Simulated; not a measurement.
# Atoms in CuSiO₃

CuSiO₃, orthorhombic, space group Pmma (No. 51); a = 8.399 Å, b = 2.814 Å and c = 4.643 Å. The picture shows the structure after relaxing cell and atoms with LDA.

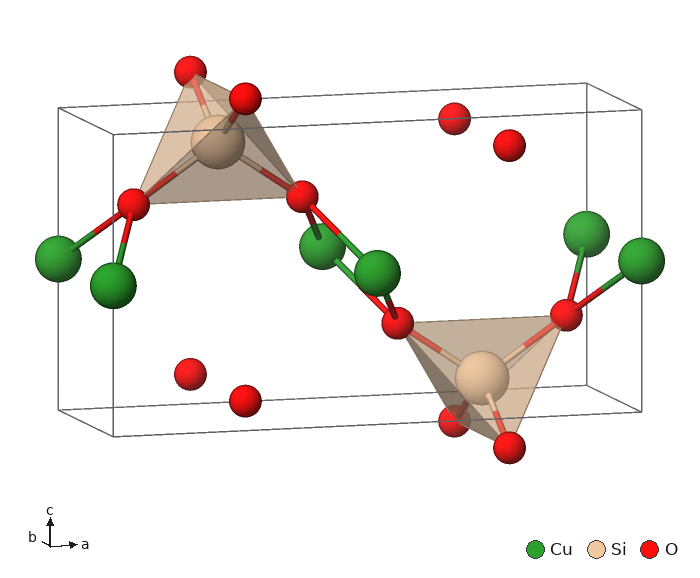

The Si atoms sit inside the shaded polyhedra. The frame is the conventional cell. Atoms beyond the cell are drawn where they complete the neighbours of those inside.

Each Cu has four O neighbours, 1.89 Å away, in a flat square. Around each Si lie four O, at the corners of a tetrahedron, 1.62–1.65 Å away. The SiO₄ tetrahedra share corners with one another. The bonds drawn link the atoms into layers; none run from one layer to the next.

With 2 formula units in a cell of 109.7 Å³ the density is 4.23 g/cm³.

The run (cell relaxation, LDA, spin-polarised, CuSiO3, 10 atoms, k-mesh 4×12×8, cutoff 420 eV) took 13 s on 1 × NVIDIA GB200 (shared by up to 2 runs) with 16 threads of Arm Neoverse V2, shared host.
